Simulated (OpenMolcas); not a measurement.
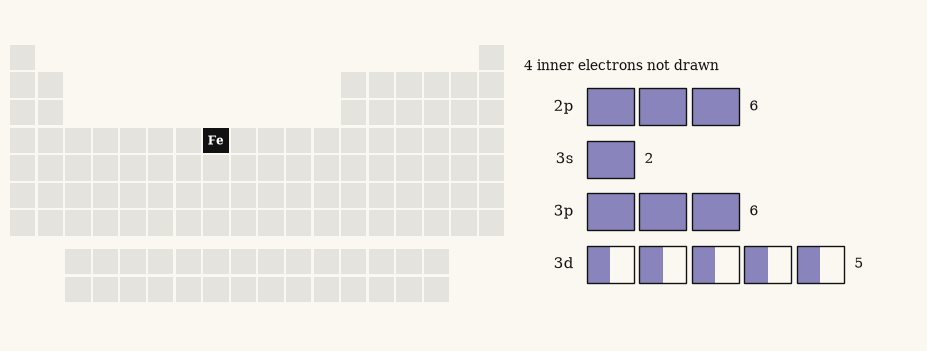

Left, the place of iron in the periodic table; right, the outer shells of the leading configuration of the lowest level: a box for each of the 2l + 1 orbitals, shaded by the share of the shell that is filled, with the electron count at the right.

**Multiconfigurational calculation for Fe³⁺ (part 1 of 2)**

System: Fe³⁺, among 6 point charges of −2.2 e at 1.82 Å, tetragonal octahedron (D4h), axial distortion 0.93, whose field is part of the energies.
Method: state-averaged CASSCF, active space 5 electrons in the shell 3d, basis ANO-RCC-VDZP, DKH2 scalar Hamiltonian, spin-orbit coupling by RASSI with atomic mean-field integrals (OpenMolcas).

Output (extracts):
```
--- SEWARD ---
Basis set label: FE.ANO-RCC...5S4P2D1F.

      Electronic valence basis set:
      ------------------
      Associated Effective Charge  26.000000 au
      Associated Actual Charge     26.000000 au
      Nuclear Model: Point charge

      Shell  nPrim  nBasis  Cartesian Spherical Contaminant
         s      21       5        X
         p      15       4        X
         d      10       2                 X
         f       6       1                 X
                  Relativistic Douglas-Kroll-Hess integrals:
                    - DKH order of Hamiltonian: 2
                    - DKH order of Properties : 0
                  Atomic mean-field integrals
--- RASSCF ---
Wave function specifications:
      -----------------------------

      Number of closed shell electrons          18
      Number of electrons in active shells       5
      Max number of holes in RAS1 space          0
      Max nr of electrons in RAS3 space          0
      Number of inactive orbitals                9
      Number of active orbitals                  5
      Number of secondary orbitals              20
      Spin quantum number                      2.5
      State symmetry                             1
Orbital specifications:
      -----------------------

      Symmetry species                           1   2
                                                ag  au
      Frozen orbitals                            0   0
      Inactive orbitals                          3   6
      Active orbitals                            5   0
      RAS1 orbitals                              0   0
      RAS2 orbitals                              5   0
      RAS3 orbitals                              0   0
      Secondary orbitals                         7  13
      Deleted orbitals                           0   0
      Number of basis functions                 15  19
      Number of CSFs                             1
      Number of root(s) required                 1
      Iter CI   SX   CI       RASSCF       Energy    max ROT     max BLB   max BLB  Level Ln srch  Step   QN
          iter iter root      energy       change     param      element    value   shift minimum  type update
 Nr of preliminary CI iterations:   1
      Total energies have been shifted. Add                -1000.00 au
        1   1    6    1  -281.02351774    0.00E+00  -2.09E-01*   6  13 1  3.99E-01*  0.00   0.00    SX    NO
        2   1    7    1  -281.24901993   -2.26E-01*  9.05E-02    5  11 2  2.83E-01*  0.00   0.00    SX    NO
        3   1    6    1  -281.26972249   -2.07E-02* -6.78E-02    6  12 2 -1.31E-01*  0.00   0.00    SX    NO
        4   1    6    1  -281.28066236   -1.09E-02*  4.58E-02    5  11 2  1.01E-01*  0.00   0.00    SX    NO
        5   1    6    1  -281.28430268   -3.64E-03* -1.80E-02    5  11 2 -6.90E-02*  0.00   0.57    LS   YES
        6   1    5    1  -281.28897768   -4.68E-03* -2.35E-03    7  14 1  3.87E-03*  0.00   1.08    QN   YES
        7   1    4    1  -281.28901431   -3.66E-05* -5.69E-05    5  11 2  6.35E-04*  0.00   1.00    QN   YES
        8   1    4    1  -281.28901448   -1.72E-07* -7.29E-06    4  10 2  7.00E-05   0.00   1.13    QN   YES
        9   1    2    1  -281.28901448   -2.35E-09   9.00E-08    6  12 2 -6.38E-07   0.00   1.00    QN   YES
      Convergence after  9 iterations
       10   1    2    1  -281.28901448    2.27E-12   9.00E-08    6  12 2 -1.02E-07   0.00   1.00    QN   YES
      Natural orbitals and occupation numbers for root  1
      sym 1:   1.000000   1.000000   1.000000   1.000000   1.000000
::    RASSCF root number  1 Total energy:  -1281.28901448
--- RASSCF ---
Wave function specifications:
      -----------------------------

      Number of closed shell electrons          18
      Number of electrons in active shells       5
      Max number of holes in RAS1 space          0
      Max nr of electrons in RAS3 space          0
      Number of inactive orbitals                9
      Number of active orbitals                  5
      Number of secondary orbitals              20
      Spin quantum number                      1.5
      State symmetry                             1
Orbital specifications:
      -----------------------

      Symmetry species                           1   2
                                                ag  au
      Frozen orbitals                            0   0
      Inactive orbitals                          3   6
      Active orbitals                            5   0
      RAS1 orbitals                              0   0
      RAS2 orbitals                              5   0
      RAS3 orbitals                              0   0
      Secondary orbitals                         7  13
      Deleted orbitals                           0   0
      Number of basis functions                 15  19
      Number of CSFs                            24
      Number of root(s) required                24
      Iter CI   SX   CI       RASSCF       Energy    max ROT     max BLB   max BLB  Level Ln srch  Step   QN
          iter iter root      energy       change     param      element    value   shift minimum  type update
 Nr of preliminary CI iterations:   1
      Total energies have been shifted. Add                -1000.00 au
        1   1    3    0  -281.07319039    0.00E+00   2.09E-02    8  15 1 -2.39E-02*  0.00   0.00    SX    NO
        2   1    6    0  -281.07425460   -1.06E-03* -1.13E-02    4  11 2 -2.84E-02*  0.00   0.00    SX    NO
        3   1    5    0  -281.07452424   -2.70E-04*  8.83E-03    5  10 2  1.72E-02*  0.00   0.00    SX    NO
        4   1    5    0  -281.07465556   -1.31E-04* -6.41E-03    4  11 2 -1.31E-02*  0.00   0.00    SX    NO
        5   1    5    0  -281.07472920   -7.36E-05*  2.68E-03    4  11 2  9.55E-03*  0.00   0.58    LS   YES
        6   1    4    0  -281.07481296   -8.38E-05*  2.76E-05    6  12 2  1.14E-04*  0.00   1.01    QN   YES
        7   1    3    0  -281.07481297   -1.04E-08*  2.16E-07    6  12 2  1.05E-06   0.00   1.00    QN   YES
        8   1    2    0  -281.07481297   -2.27E-12  -1.39E-08    3   9 1  9.57E-08   0.00   1.01    QN   YES
      Convergence after  8 iterations
        9   1    2    0  -281.07481297    1.59E-12  -1.39E-08    3  10 1  9.23E-09   0.00   1.01    QN   YES
      Natural orbitals and occupation numbers for root  1
      sym 1:   1.009918   1.845843   0.150311   1.038584   0.955343
      Natural orbitals and occupation numbers for root  2
      sym 1:   0.955343   1.038584   0.150311   1.845843   1.009918
      Natural orbitals and occupation numbers for root  3
      sym 1:   1.847212   1.000000   1.000000   1.000000   0.152788
::    RASSCF root number  1 Total energy:  -1281.13961818
::    RASSCF root number  2 Total energy:  -1281.13961818
::    RASSCF root number  3 Total energy:  -1281.13588291
::    RASSCF root number  4 Total energy:  -1281.12972301
::    RASSCF root number  5 Total energy:  -1281.12328147
::    RASSCF root number  6 Total energy:  -1281.12328147
::    RASSCF root number  7 Total energy:  -1281.12123976
::    RASSCF root number  8 Total energy:  -1281.12035188
::    RASSCF root number  9 Total energy:  -1281.11907705
::    RASSCF root number 10 Total energy:  -1281.09149738
::    RASSCF root number 11 Total energy:  -1281.08746429
::    RASSCF root number 12 Total energy:  -1281.08746429
::    RASSCF root number 13 Total energy:  -1281.08035553
::    RASSCF root number 14 Total energy:  -1281.07925522
::    RASSCF root number 15 Total energy:  -1281.07759997
::    RASSCF root number 16 Total energy:  -1281.07197066
::    RASSCF root number 17 Total energy:  -1281.07197066
::    RASSCF root number 18 Total energy:  -1281.00821728
::    RASSCF root number 19 Total energy:  -1281.00729993
::    RASSCF root number 20 Total energy:  -1281.00729993
::    RASSCF root number 21 Total energy:  -1280.99796351
::    RASSCF root number 22 Total energy:  -1280.99796351
::    RASSCF root number 23 Total energy:  -1280.99440637
::    RASSCF root number 24 Total energy:  -1280.98270894
--- RASSCF ---
Wave function specifications:
      -----------------------------

      Number of closed shell electrons          18
      Number of electrons in active shells       5
      Max number of holes in RAS1 space          0
      Max nr of electrons in RAS3 space          0
      Number of inactive orbitals                9
      Number of active orbitals                  5
      Number of secondary orbitals              20
      Spin quantum number                      0.5
      State symmetry                             1
Orbital specifications:
      -----------------------

      Symmetry species                           1   2
                                                ag  au
      Frozen orbitals                            0   0
      Inactive orbitals                          3   6
      Active orbitals                            5   0
      RAS1 orbitals                              0   0
      RAS2 orbitals                              5   0
      RAS3 orbitals                              0   0
      Secondary orbitals                         7  13
      Deleted orbitals                           0   0
      Number of basis functions                 15  19
      Number of CSFs                            75
      Number of root(s) required                75
      Iter CI   SX   CI       RASSCF       Energy    max ROT     max BLB   max BLB  Level Ln srch  Step   QN
          iter iter root      energy       change     param      element    value   shift minimum  type update
 Nr of preliminary CI iterations:   1
      Total energies have been shifted. Add                -1000.00 au
        1   1    3    0  -280.94726855    0.00E+00   1.23E-02    6  13 1 -1.43E-02*  0.00   0.00    SX    NO
        2   1    5    0  -280.94765577   -3.87E-04* -6.75E-03    4  11 2 -1.71E-02*  0.00   0.00    SX    NO
        3   1    5    0  -280.94775124   -9.55E-05* -5.29E-03    4  11 2  1.04E-02*  0.00   0.00    SX    NO
        4   1    5    0  -280.94779913   -4.79E-05*  3.85E-03    4  11 2 -7.93E-03*  0.00   0.00    SX    NO
        5   1    5    0  -280.94782564   -2.65E-05* -1.62E-03    4  11 2  5.80E-03*  0.00   0.58    LS   YES
        6   1    4    0  -280.94785650   -3.09E-05* -1.22E-05    6  12 2  3.06E-05   0.00   1.01    QN   YES
        7   1    3    0  -280.94785650   -1.51E-09  -3.09E-07    4  11 2 -1.39E-06   0.00   1.01    QN   YES
      Convergence after  7 iterations
        8   1    3    0  -280.94785650   -1.14E-12  -3.09E-07    5  10 2 -2.45E-07   0.00   1.01    QN   YES
      Natural orbitals and occupation numbers for root  1
      sym 1:   1.766335   1.789319   0.147072   1.067261   0.230013
      Natural orbitals and occupation numbers for root  2
      sym 1:   1.067261   1.766335   0.230013   1.789319   0.147072
      Natural orbitals and occupation numbers for root  3
      sym 1:   1.129796   1.676972   0.152508   1.676972   0.363753
::    RASSCF root number  1 Total energy:  -1281.07694282
::    RASSCF root number  2 Total energy:  -1281.07694282
::    RASSCF root number  3 Total energy:  -1281.07238548
::    RASSCF root number  4 Total energy:  -1281.06424892
::    RASSCF root number  5 Total energy:  -1281.06201903
::    RASSCF root number  6 Total energy:  -1281.06201903
::    RASSCF root number  7 Total energy:  -1281.05997018
::    RASSCF root number  8 Total energy:  -1281.05905905
::    RASSCF root number  9 Total energy:  -1281.05905905
::    RASSCF root number 10 Total energy:  -1281.05668598
::    RASSCF root number 11 Total energy:  -1281.05565611
::    RASSCF root number 12 Total energy:  -1281.05331962
::    RASSCF root number 13 Total energy:  -1281.04819420
::    RASSCF root number 14 Total energy:  -1281.03512908
::    RASSCF root number 15 Total energy:  -1281.03512908
::    RASSCF root number 16 Total energy:  -1281.03037529
::    RASSCF root number 17 Total energy:  -1281.02847881
::    RASSCF root number 18 Total energy:  -1281.02800465
::    RASSCF root number 19 Total energy:  -1281.02506906
::    RASSCF root number 20 Total energy:  -1281.01541718
::    RASSCF root number 21 Total energy:  -1281.01541718
::    RASSCF root number 22 Total energy:  -1281.01361295
::    RASSCF root number 23 Total energy:  -1281.00653000
::    RASSCF root number 24 Total energy:  -1281.00653000
::    RASSCF root number 25 Total energy:  -1281.00318781
::    RASSCF root number 26 Total energy:  -1281.00119249
::    RASSCF root number 27 Total energy:  -1281.00054214
::    RASSCF root number 28 Total energy:  -1280.99414258
::    RASSCF root number 29 Total energy:  -1280.99414258
::    RASSCF root number 30 Total energy:  -1280.98923119
```

(Continued in part 2.) Outcome of the run: converged.

Timing: the OpenMolcas run behind this took 21 s of wall time on one thread of Arm Neoverse V2. Command: `OMP_NUM_THREADS=1 MOLCAS_MEM=1689 MOLCAS_PROJECT=a pymolcas a.inp > a.log`. The host was shared with other jobs, which can slow a run.
